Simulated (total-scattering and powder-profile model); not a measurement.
# VO₂: G(r) from the crystal structure

VO₂ in the orthorhombic space group Pnnm, a = 4.479 Å, b = 4.530 Å and c = 3.038 Å (computed by DFT). The reduced pair distribution function G(r) below was computed from this structure for X-rays, with data up to Q = 20 Å⁻¹.

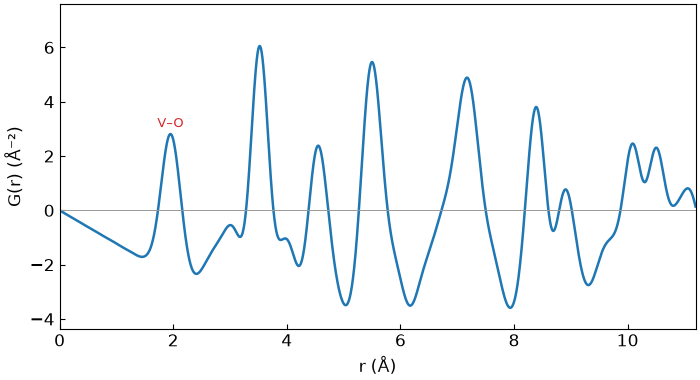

The first peak, at 1.95 Å, comes from V–O pairs: in the structure V has six O neighbours at 1.91 to 1.99 Å. Next come O–O pairs at 2.56 Å. Below the first distance there are no pairs, so G(r) falls along −4πρ₀r, here with ρ₀ = 0.097 atoms/Å³. With X-rays a pair counts by the product of its electrons: V–V weighs 8.3 times as much as O–O.
